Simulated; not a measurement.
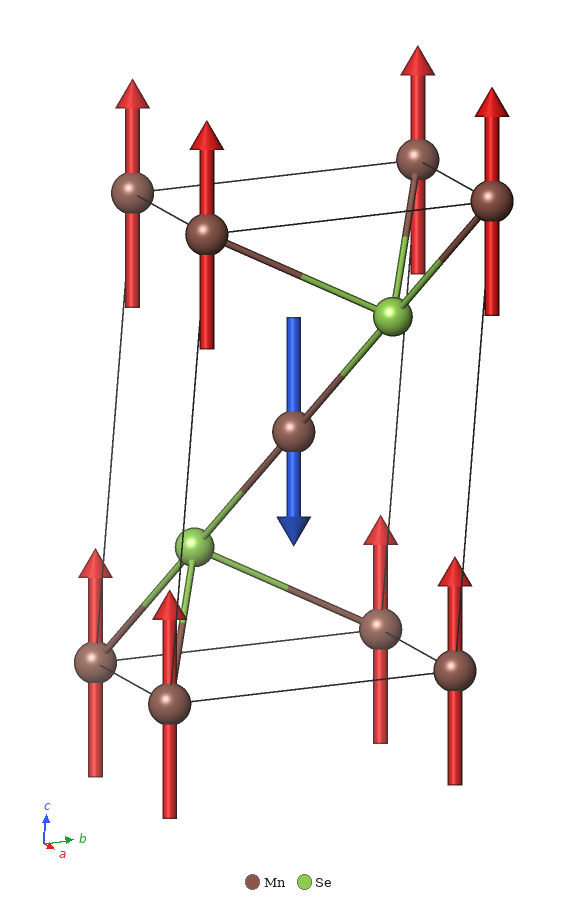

The image is a ball-and-stick drawing of a crystal, viewed slightly off an axis. The cell (the run's own, in a reduced setting) is drawn as a box. Arrows are the site magnetic moments above 0.25 μB (those induced on non-metal atoms are left out); longer means larger, and red and blue are up and down (without spin-orbit coupling the axis itself is arbitrary).

This is the state reached for MnSe. Setup: DFT PBE, scalar-relativistic, plane waves, PAW; plane waves to 420 eV, k-points about 0.20 Å⁻¹ apart, Gaussian smearing of 0.05 eV, collinear spins.

**What do the arrows say about the order?**

Antiferromagnetic (within this cell). Site moments: 1 Mn +4.2 μB and 1 Mn −4.2 μB. The net spin moment of the whole cell is 0.0 μB.

Source of the structure: a structure as deposited in the Crystallography Open Database. It was relaxed at fixed volume with DFT PBE, scalar-relativistic, plane waves, PAW.

Cost: a run of the PBE fixed-volume relaxation behind this (4 atoms in its input) needed 13 s of wall time on 4 threads of Arm Neoverse V2, with a peak memory of 0.62 GiB. The host was shared with other jobs. The program was a development build.
